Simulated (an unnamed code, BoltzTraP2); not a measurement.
# AlAs: band edges, effective masses and transport, part 2 of 4

How do electrons and holes move in AlAs? Find the band edges, their curvature and the transport coefficients against doping.

unnamed code; DFT LDA, scalar-relativistic, plane waves, PAW.

So far, gap on the ground-state mesh (eV): step 2 (a first look on a coarse mesh) 1.65; step 3 (relaxing cell and atoms, k-mesh 9×9×4, smearing width 0.02 eV) 1.68. The relaxed cell has a = 3.971, c = 6.529 Å (conventional setting).

## 5. Band mesh and path

A mesh of 18×18×10 points at fixed density shows where the extrema lie and feeds the interpolation.

input.yaml reads:

```yaml
crystal:
  lattice:
    - [3.9710127804, 0.0, 0.0]
    - [-1.9855063902, 3.4389979466, 0.0]
    - [0.0, 0.0, 6.528579747]
  atoms:
    - { symbol: Al, position: [0.3333333333, 0.6666666667, 0.0007861102] }
    - { symbol: Al, position: [0.6666666667, 0.3333333333, 0.5007861102] }
    - { symbol: As, position: [0.3333333333, 0.6666666667, 0.3752138898] }
    - { symbol: As, position: [0.6666666667, 0.3333333333, 0.8752138898] }
kpoints:
  mp_grid: { grid: [9, 9, 4] }
  band_path:
    path:
      - [[0.0, 0.0, 0.0], [0.5, 0.0, 0.0], [0.33333333, 0.33333333, 0.0], [0.0, 0.0, 0.0], [0.0, 0.0, 0.5], [0.5, 0.0, 0.5], [0.33333333, 0.33333333, 0.5], [0.0, 0.0, 0.5]]
      - [[0.5, 0.0, 0.5], [0.5, 0.0, 0.0]]
      - [[0.33333333, 0.33333333, 0.5], [0.33333333, 0.33333333, 0.0]]
    npoints: 8
hamiltonian:
  xc: lda
scf:
  occupations: { method: gaussian, width: 0.01 }
  n_extra_bands: 10
output:
  eigenvalues: true
  boltztrap: { nscf_kmesh: [18, 18, 10] }
checkpoint:
  read: start.run
  write: ck
  compress: false
  write_wavefunctions: false
  write_every: 100000
```

Launch:

```sh
$ dft run input.yaml --threads 2 --pin off --max-ram 5120MiB --backend cpu --events-out ev --progress --plain --runs-dir out
```

Numbers of over 12 decimals in the logs are rounded to 6 here.

Output:

```text
[...]
Crystal: 4 atoms, lattice volume = 89.156 Å³
Basis set: ecut = 420 eV, 1761 PW (Γ)
Bands: 28, of which v1, the nominal top of the filled ones, is band 18 counted from 1 (17 counted from 0)
Symmetry: 12 space group operations
[...]
k-points: 36 of 324 (time reversal used)
[...]
SCF iter   1: F=—  HF=-10574.963780 eV  |F-HF|=—  |Δ(HF+E_count)|=         —  Δρ=4.59e-7  dr2=1.69e-10  ethr=7.26e-8  ⟨swp⟩=3.0  Hψ=7594  notcnv=0
eigensolver tolerance schedule: the retry pair's looser diagonalisation over-reported the residual by 154383.63 of it (diagonalisation noise at an unbounded share of the residual, at the tolerance the schedule requests for it); recorded, not acted on — ethr = c·dr2/N_el stays at c = 1.0e-1
[...]
SCF iter   2: F=-10574.963780 eV  HF=-10574.963780 eV  |F-HF|=6.73e-11  |Δ(HF+E_count)|=   3.22e-8  Δρ=2.58e-7  dr2=6.93e-11  ethr=1.00e-12  ⟨swp⟩=5.2  Hψ=3304  notcnv=0
SCF 1 converged in 2 iterations: F = -10574.963780 eV  dr2 = 6.93e-11
[...]
NSCF: frozen V_eff on 75 k-points
[...]
SCF converged after 2 iterations
Free energy (F): -10574.963780 eV
[...]
Internal energy: -10574.963780 eV  (E = F + TS)
E sigma→0 (E₀):  -10574.963780 eV
Fermi energy:    7.252543 eV
[...]
--- Band table (eV; the first three rows and the last of 36) ---
  k-point 0: bands = [... 14 lower, 5.4270, 6.2778, 6.4114, 6.4114, 8.1555, 8.4078, 10.3931, 10.3931, ... 6 higher]
  k-point 1: bands = [... 14 lower, 5.5470, 5.5470, 6.2365, 6.2365, 8.3644, 9.3617, 10.5310, 10.5310, ... 6 higher]
  k-point 2: bands = [... 14 lower, 5.8652, 5.8652, 5.8652, 5.8652, 8.9393, 8.9393, 10.9724, 10.9724, ... 6 higher]
  k-point 35: bands = [... 14 lower, 2.8702, 2.8702, 5.0726, 5.0726, 9.0734, 9.0734, 10.9223, 10.9223, ... 6 higher]
```

Wall time 24 s (2 threads of Arm Neoverse V2, shared host); peak memory 0.48 GiB; 47 s of CPU time.

Electronic bands along the path, in eV, zero at the Fermi level of the run; v1 is the highest filled band, c1 the lowest empty one:

```
    point     v4     v3     v2     v1    c1    c2    c3    c4
        Γ  -1.83  -0.97  -0.84  -0.84  0.90  1.16  3.14  3.14
        M  -4.48  -3.13  -2.98  -1.77  0.81  2.15  2.89  3.74
        K  -5.03  -3.55  -3.55  -3.38  1.20  5.06  5.06  5.34
        Γ  -1.83  -0.97  -0.84  -0.84  0.90  1.16  3.14  3.14
        A  -1.39  -1.39  -1.39  -1.39  1.69  1.69  3.72  3.72
        L  -2.63  -2.63  -2.57  -2.57  1.01  1.01  2.22  2.22
        H  -4.38  -4.38  -2.18  -2.18  1.82  1.82  3.67  3.67
        A  -1.39  -1.39  -1.39  -1.39  1.69  1.69  3.72  3.72
jump to L  -2.63  -2.63  -2.57  -2.57  1.01  1.01  2.22  2.22
        M  -4.48  -3.13  -2.98  -1.77  0.81  2.15  2.89  3.74
jump to H  -4.38  -4.38  -2.18  -2.18  1.82  1.82  3.67  3.67
        K  -5.03  -3.55  -3.55  -3.38  1.20  5.06  5.06  5.34
```

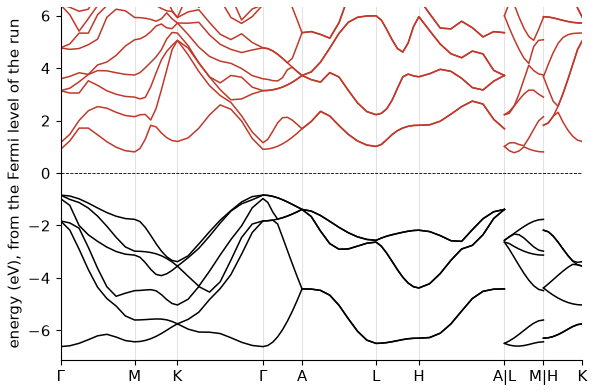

Electronic bands along the path; lines of filled and empty bands in two colours.

On this path the gap is indirect, 1.62 eV, with the valence top at Γ and the conduction bottom between L and M. The least direct gap is 1.74 eV.

## 6. Locating the extrema

An extremum need not lie on a mesh point. Small steps around each candidate give slope and curvature, and a Newton step moves towards the true extremum.

input.yaml, the sections that differ from step 5:

```yaml
kpoints:
  mp_grid: { grid: [9, 9, 4] }
output:
  eigenvalues: true
  eigenstates:
    kpoints:
      - [0.0, -0.5, 0.4]
      - [0.030412532, -0.515206266, 0.4]
      - [0.0, -0.473661975, 0.4]
      - [0.0, -0.5, 0.45]
      - [0.021504907, -0.492128658, 0.4]
      - [0.021504907, -0.52937625, 0.4]
      - [0.021504907, -0.510752454, 0.435355339]
      - [0.021504907, -0.510752454, 0.364644661]
      - [0.0, -0.481376204, 0.435355339]
      - [0.0, -0.481376204, 0.364644661]
      - [-0.030412532, -0.484793734, 0.4]
      - [0.0, -0.526338025, 0.4]
      - [0.0, -0.5, 0.35]
      - [-0.021504907, -0.507871342, 0.4]
      - [-0.021504907, -0.47062375, 0.4]
      - [-0.021504907, -0.489247546, 0.364644661]
      - [-0.021504907, -0.489247546, 0.435355339]
      - [0.0, -0.518623796, 0.364644661]
      - [0.0, -0.518623796, 0.435355339]
# crystal, hamiltonian, scf, checkpoint: as in step 5
```

Output:

```text
[...]
Crystal: 4 atoms, lattice volume = 89.156 Å³
Basis set: ecut = 420 eV, 1761 PW (Γ)
Bands: 28, of which v1, the nominal top of the filled ones, is band 18 counted from 1 (17 counted from 0)
Symmetry: 12 space group operations
[...]
k-points: 36 of 324 (time reversal used)
[...]
SCF iter   2: F=-10574.963780 eV  HF=-10574.963780 eV  |F-HF|=6.73e-11  |Δ(HF+E_count)|=   3.22e-8  Δρ=2.58e-7  dr2=6.93e-11  ethr=1.00e-12  ⟨swp⟩=5.2  Hψ=3304  notcnv=0
SCF 1 converged in 2 iterations: F = -10574.963780 eV  dr2 = 6.93e-11
[...]
SCF converged after 2 iterations
Free energy (F): -10574.963780 eV
[...]
Internal energy: -10574.963780 eV  (E = F + TS)
E sigma→0 (E₀):  -10574.963780 eV
Fermi energy:    7.252543 eV
[...]
--- Band table (eV; the first three rows and the last of 36) ---
  k-point 0: bands = [... 14 lower, 5.4270, 6.2778, 6.4114, 6.4114, 8.1555, 8.4078, 10.3931, 10.3931, ... 6 higher]
  k-point 1: bands = [... 14 lower, 5.5470, 5.5470, 6.2365, 6.2365, 8.3644, 9.3617, 10.5310, 10.5310, ... 6 higher]
  k-point 2: bands = [... 14 lower, 5.8652, 5.8652, 5.8652, 5.8652, 8.9393, 8.9393, 10.9724, 10.9724, ... 6 higher]
  k-point 35: bands = [... 14 lower, 2.8702, 2.8702, 5.0726, 5.0726, 9.0734, 9.0734, 10.9223, 10.9223, ... 6 higher]
```

Wall time 4.6 s (2 threads); peak memory 0.33 GiB.

## 7. Search between mesh points

input.yaml, the sections that differ from step 6:

```yaml
output:
  eigenvalues: true
  eigenstates:
    kpoints:
      - [0.0, -0.5, 0.370737735]
      - [0.010137511, -0.505068755, 0.370737735]
      - [0.0, -0.491220658, 0.370737735]
      - [0.0, -0.5, 0.387404402]
      - [0.007168302, -0.497376219, 0.370737735]
      - [0.007168302, -0.509792083, 0.370737735]
      - [0.007168302, -0.503584151, 0.382522848]
      - [0.007168302, -0.503584151, 0.358952622]
      - [0.0, -0.493792068, 0.382522848]
      - [0.0, -0.493792068, 0.358952622]
      - [-0.010137511, -0.494931245, 0.370737735]
      - [0.0, -0.508779342, 0.370737735]
      - [0.0, -0.5, 0.354071068]
      - [-0.007168302, -0.502623781, 0.370737735]
      - [-0.007168302, -0.490207917, 0.370737735]
      - [-0.007168302, -0.496415849, 0.358952622]
      - [-0.007168302, -0.496415849, 0.382522848]
      - [0.0, -0.506207932, 0.358952622]
      - [0.0, -0.506207932, 0.382522848]
# crystal, kpoints, hamiltonian, scf, checkpoint: as in step 6
```

Output:

```text
[...]
Crystal: 4 atoms, lattice volume = 89.156 Å³
Basis set: ecut = 420 eV, 1761 PW (Γ)
Bands: 28, of which v1, the nominal top of the filled ones, is band 18 counted from 1 (17 counted from 0)
Symmetry: 12 space group operations
[...]
k-points: 36 of 324 (time reversal used)
[...]
--- Band table (eV; the first three rows and the last of 36) ---
  k-point 0: bands = [... 14 lower, 5.4270, 6.2778, 6.4114, 6.4114, 8.1555, 8.4078, 10.3931, 10.3931, ... 6 higher]
  k-point 1: bands = [... 14 lower, 5.5470, 5.5470, 6.2365, 6.2365, 8.3644, 9.3617, 10.5310, 10.5310, ... 6 higher]
  k-point 2: bands = [... 14 lower, 5.8652, 5.8652, 5.8652, 5.8652, 8.9393, 8.9393, 10.9724, 10.9724, ... 6 higher]
  k-point 35: bands = [... 14 lower, 2.8702, 2.8702, 5.0726, 5.0726, 9.0734, 9.0734, 10.9223, 10.9223, ... 6 higher]
[key lines of the parts left out:]
SCF converged after 2 iterations
Free energy (F): -10574.963780 eV
Fermi energy:    7.252543 eV
```

It took 4.4 s on 2 threads; peak memory 0.33 GiB.

## 8. Effective masses

The curvature is taken from levels at small steps around each extremum, in 13 directions and at two step lengths.

input.yaml, the sections that differ from step 7:

```yaml
output:
  eigenvalues: true
  eigenstates:
    kpoints:
      - [0.0, -0.5, 0.371743135]
      - [0.005056051, -0.502528025, 0.371743135]
      - [0.0, -0.495621332, 0.371743135]
      - [0.0, -0.5, 0.380055581]
      - [0.003575168, -0.498691398, 0.371743135]
      - [0.003575168, -0.50488377, 0.371743135]
      - [0.003575168, -0.501787584, 0.377620922]
      - [0.003575168, -0.501787584, 0.365865348]
      [... 204 more points cut here ...]
# crystal, kpoints, hamiltonian, scf, checkpoint: as in step 7
```

Output:

```text
[...]
Crystal: 4 atoms, lattice volume = 89.156 Å³
Basis set: ecut = 420 eV, 1761 PW (Γ)
Bands: 28, of which v1, the nominal top of the filled ones, is band 18 counted from 1 (17 counted from 0)
Symmetry: 12 space group operations
[...]
k-points: 36 of 324 (time reversal used)
[...]
SCF iter   2: F=-10574.963780 eV  HF=-10574.963780 eV  |F-HF|=6.73e-11  |Δ(HF+E_count)|=   3.22e-8  Δρ=2.58e-7  dr2=6.93e-11  ethr=1.00e-12  ⟨swp⟩=5.2  Hψ=3304  notcnv=0
SCF 1 converged in 2 iterations: F = -10574.963780 eV  dr2 = 6.93e-11
[...]
SCF converged after 2 iterations
Free energy (F): -10574.963780 eV
[...]
Internal energy: -10574.963780 eV  (E = F + TS)
E sigma→0 (E₀):  -10574.963780 eV
Fermi energy:    7.252543 eV
[...]
--- Band table (eV; the first three rows and the last of 36) ---
  k-point 0: bands = [... 14 lower, 5.4270, 6.2778, 6.4114, 6.4114, 8.1555, 8.4078, 10.3931, 10.3931, ... 6 higher]
  k-point 1: bands = [... 14 lower, 5.5470, 5.5470, 6.2365, 6.2365, 8.3644, 9.3617, 10.5310, 10.5310, ... 6 higher]
  k-point 2: bands = [... 14 lower, 5.8652, 5.8652, 5.8652, 5.8652, 8.9393, 8.9393, 10.9724, 10.9724, ... 6 higher]
  k-point 35: bands = [... 14 lower, 2.8702, 2.8702, 5.0726, 5.0726, 9.0734, 9.0734, 10.9223, 10.9223, ... 6 higher]
```

It took 21 s on 2 threads; peak memory 0.47 GiB.

Numbers from this step:

* gap: 1.616 eV
* least direct gap at the extrema: 1.744 eV

Principal masses from central differences at 0.008 and 0.03 1/Å; none where several bands meet, where no mass tensor could be fitted or where the gap at the point is too small for a parabola. Band extrema:

```
      band          point  k1    k2      k3  valleys in the zone  degeneracy  E - E_VBM (eV)  direct gap there (eV)  m1 (m_e)  m2 (m_e)  m3 (m_e)  DOS mass of one valley (m_e)  conductivity mass (m_e)  non-parabolicity (1/eV)
conduction  (0,-0.5,0.37)   0  -0.5  0.3717                    6           1           1.616                  3.067     0.186     0.219      3.41                         0.517                    0.293                        -
conduction              M   0  -0.5       0                    3           1           1.646                  2.571     0.124      1.06      1.06                         0.518                    0.301                        -
conduction              Γ   0     0       0                    1           1           1.744                  1.744     0.131     0.131      1.04                         0.261                    0.184                        -
   valence              Γ   0     0       0                    1           2               0                  1.744         -         -         -                             -                        -                        -
```

Cartesian directions of the cell. Directional masses, by row:

```
      band          point  branch from the edge  offset from the edge (eV)  m along 100 (m_e)  m along 010 (m_e)  m along 001 (m_e)  m along 110 (m_e)  m along 101 (m_e)  m along 011 (m_e)  m along 111 (m_e)
conduction  (0,-0.5,0.37)                     1                          0              0.219               3.36              0.186              0.411              0.201              0.353              0.293
conduction              M                     1                          0              0.124               1.06               1.06              0.222              0.222               1.06              0.301
conduction              Γ                     1                          0              0.131              0.131               1.04              0.131              0.232              0.232              0.184
   valence              Γ                     1                          0                1.4               1.43               1.15               1.42               1.27               1.27               1.32
   valence              Γ                     2                          0              0.112              0.112               1.15              0.112              0.204              0.204               0.16
```

The refined gap is 1.616 eV, 67 meV under the value on the ground-state mesh, which misses an extremum.

(Part 2 of 4 ends here.)

[Launcher and loader lines and one remark on files are left out of these logs.]

[Logs are printed without paths, hosts, clocks, repeated set-up lines and the standing remarks that a program may print on its own settings, such as how far it seeks lower states.]

[Hosts, paths, dates, database ids (printed as entryN), source tags and the programs' standing remarks are cut or masked in the printed files.]
